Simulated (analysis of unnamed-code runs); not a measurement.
# Polaron hop: hole on O in K₂MoO₄

In K₂MoO₄ (C2/m) one electron was removed, and the hole traps itself on an O atom with the lattice distorted round it. The picture follows the energy (PBEsol+U, 56 atoms) while all atoms move in a straight line from the structure with the hole on one atom to that with it on another, 3.1 Å away, keeping the lowest state found at each point.

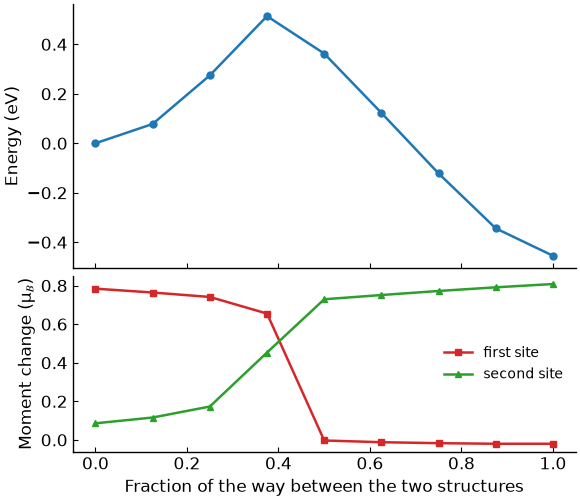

The energy rises to 0.51 eV at 0.375 of the way and the end lies 0.45 eV below the start. At the start the hole sits on the first O atom, whose moment differs from that in the host by 0.78 μB; at the end it sits on the second. At the top both atoms share it (0.66 and 0.45 μB). The straight line between the structures isn't the lowest path, and only a few of its points were run, so this is a rough figure for the barrier. Both the trapping and the barrier depend on the U that was chosen. The host's structure is taken as given; whether K₂MoO₄ has it at room conditions isn't tested.

Unless a measurement is named, the values are calculated.

Measured cost of this study's runs, whether or not they are used above (K2MoO4, 56 atoms, k-mesh 1×1×1, cutoff 420 eV), all on 8 threads of Arm Neoverse V2, shared host:

| run | level | charge | runs | wall time |
| --- | --- | --- | --- | --- |
| relaxation of atoms | PBEsol+U | 0 | 1 | 46 s |
| relaxation of atoms | PBEsol+U, spin-polarised | +1 | 2 | 3.6 to 4.9 min each |
| SCF, from a saved state | PBEsol+U, spin-polarised | +1 | 10 | 16 to 34 s each |
| SCF | PBEsol+U, spin-polarised | +1 | 1 | 28 s |

Each time is that of one step. Some steps read the files of earlier runs, which need not all be listed here.
